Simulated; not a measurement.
# Band structure of FeGe by spin

FeGe, cubic, space group P2₁3 (No. 198); a = 4.689 Å. Calculated with the r²SCAN functional (a plane-wave cutoff of 500 eV and 8 × 8 × 8 k-points). The cell of 8 atoms carries a moment of 7.77 μB. Zero is the Fermi level, the same for both spins.

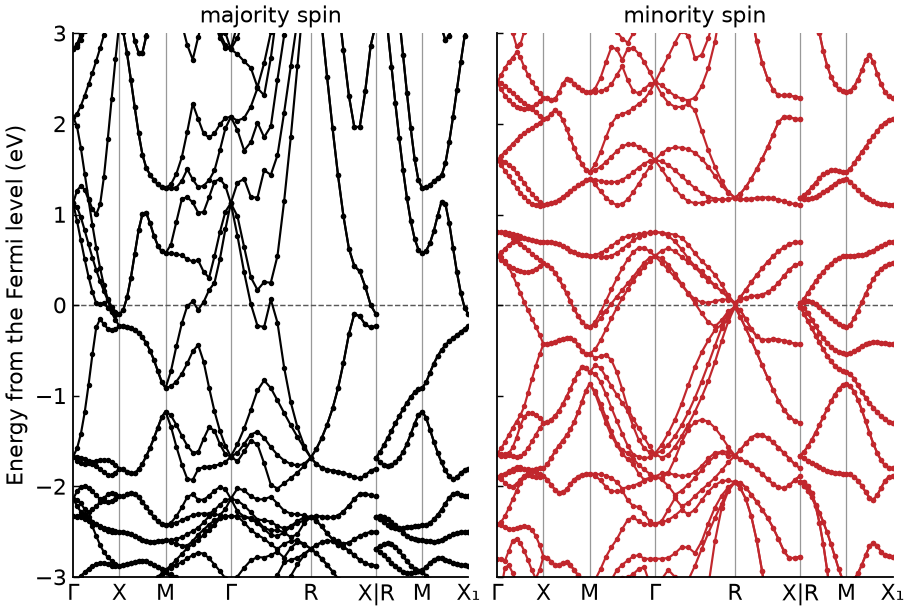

Three majority bands cross the Fermi level. Three minority bands cross the Fermi level. The bands are those of this one magnetic state; whether another order of the moments lies lower isn't tested here. Spin–orbit coupling isn't included.

Measured cost: 3.5 min on 4 threads of Arm Neoverse V2, shared host (SCF, bands and DOS, r2SCAN, spin-polarised, FeGe, 8 atoms, k-mesh 8×8×8, cutoff 500 eV, dense mesh 12×12×12).
